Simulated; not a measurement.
**Single-point calculation, with input and output: CH6Si**

- system: CH6Si
- method: RKS B2PLYP (frozen core)/def2-TZVPP

The geometry comes from this level: PBE0-D4/def2-TZVP.

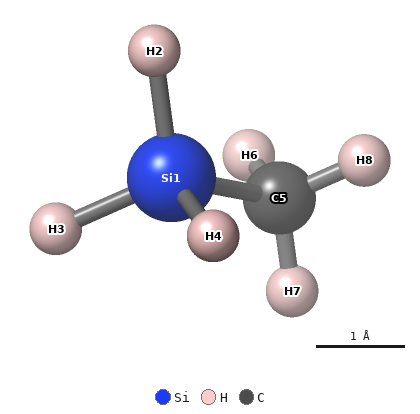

*The structure (ball-and-stick view, seen at a tilt; atoms are numbered from 1 in the order of the input).*

**The input**
```yaml
crystal:
  periodic: [false, false, false]
  atoms:
    - {symbol: Si, position_ang: [-0.210011, 0.266216, 0.266479]}
    - {symbol: H, position_ang: [0.736565, -0.881544, 0.299920]}
    - {symbol: H, position_ang: [-1.542324, -0.242097, -0.159037]}
    - {symbol: H, position_ang: [0.267796, 1.233275, -0.758699]}
    - {symbol: C, position_ang: [-0.318947, 1.082692, 1.946084]}
    - {symbol: H, position_ang: [-0.670187, 0.374318, 2.699587]}
    - {symbol: H, position_ang: [-1.012694, 1.925969, 1.923272]}
    - {symbol: H, position_ang: [0.658481, 1.455514, 2.260050]}
basis:
  gaussian: {orbitals: def2-TZVPP}
hamiltonian: {xc: {name: B2PLYP}}
```

Launch command:
```bash
dft run in.yaml --threads 4 --pin off --events-out ev --progress --plain --max-ram 9574MiB
```

**The program's output**
```
Functional definition: B2PLYP
  name "B2PLYP"
  cite "Grimme, J. Chem. Phys. 124, 034108 (2006) doi:10.1063/1.2148954"
  cite "Becke, Phys. Rev. A 38, 3098 (1988) doi:10.1103/PhysRevA.38.3098"
  cite "Lee, Yang & Parr, Phys. Rev. B 37, 785 (1988) doi:10.1103/PhysRevB.37.785"
  parameter a = 0.53
  parameter c = 0.27
  exchange = (1 - a)*b88_x + a*exact_x
  correlation = (1 - c)*lyp_c + c*(mp2_os + mp2_ss)
873 factors; integrals over basis functions are off by at most 1.0e-3 eV
mean field evaluation 1: about -9002.8395 eV, gradient 3.7e1 eV
mean field evaluation 2: about -9002.8374 eV, gradient 3.7e1 eV
mean field evaluation 4: about -9005.8731 eV, gradient 1.7e0 eV
mean field evaluation 8: about -9005.8809 eV, gradient 4.7e-2 eV
mean field -9005.88091035 eV, -330.9600190502 hartree, gradient 8.0e-6 eV, S^2 0.000000; 0 other end points of the search recorded, 0 dependent functions left out
6 core orbitals not correlated: weight in the atoms' cores, before any rotation towards them, 1.000 or more for the frozen orbitals, at most 0.000 for the correlated occupied ones
reference -9005.88106445 eV, -330.9600247129 hartree; 7, 7 occupied and 144, 144 virtual orbitals, 873 factors
second order -10.50683520 eV of doubles, -0.00000000 eV of singles
Total energy: -9008.71790995 eV, -331.0642768623 hartree
```

**Results in brief**

- outcome: converged
- total energy: −9008.7179 eV
- mean-field energy: −9005.8811 eV
- SCF solution under orbital rotations: stable
- hardware: 4 threads of Arm Neoverse V1, 23 GiB of memory available, shared host
- wall time: 1.2 s (CPU time 4.5 s)
- peak memory: 0.51 GiB
